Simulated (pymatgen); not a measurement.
# VF₃ seen with X-rays and with neutrons

VF₃ in the monoclinic space group C2/c, with a = 8.988 Å, b = 5.201 Å, c = 5.500 Å and β = 123.7° (computed by DFT). Both patterns were computed from this one structure by kinematic theory, for Cu Kα radiation (1.5418 Å) and neutrons of 1.594 Å (nuclear scattering alone). The axis d doesn’t depend on the wavelength, so lines of the same planes stand at the same place.

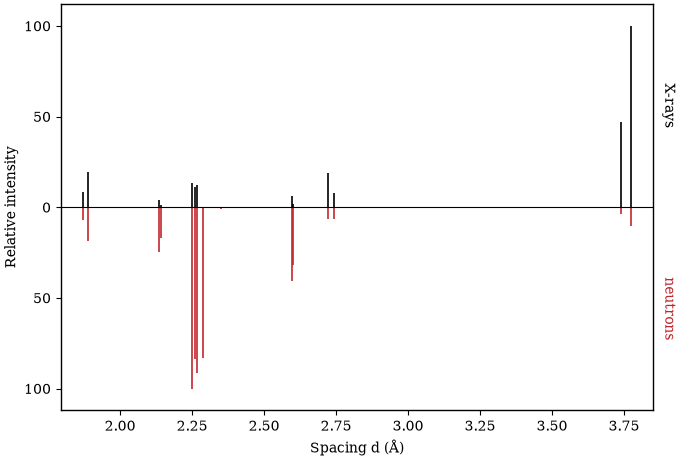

In the range that both cover, (111̄) (d = 3.775 Å) is the strongest line with X-rays and (310) (d = 2.248 Å) with neutrons. (310) goes from 14 % with X-rays to 100 % with neutrons. (111̄) goes from 100 % with X-rays to 10 % with neutrons. X-rays scatter from electrons, so V with 23 of them outweighs F with 9, and the atoms' scattering falls off towards small d. Neutrons scatter from nuclei, without such a fall-off, and with scattering lengths that have nothing to do with the number of electrons: −0.4 fm for V and 5.7 fm for F. The negative sign of V means a phase opposite to that of the other nuclei. The X-ray pattern was computed with the atoms at rest, the neutron pattern with B factors of 1.0 to 1.1 Å². Both patterns are scaled to their strongest line in the range shown; lines under about 1 % are missing. Whether VF₃ takes this structure at room conditions isn't tested here.

What the underlying runs cost (pymatgen, VF3), all on 1 thread of Arm Neoverse V1, shared host:

| run | wall time |
| --- | --- |
| X-ray powder pattern | 1.5 s |
| neutron powder pattern | 1.8 s |
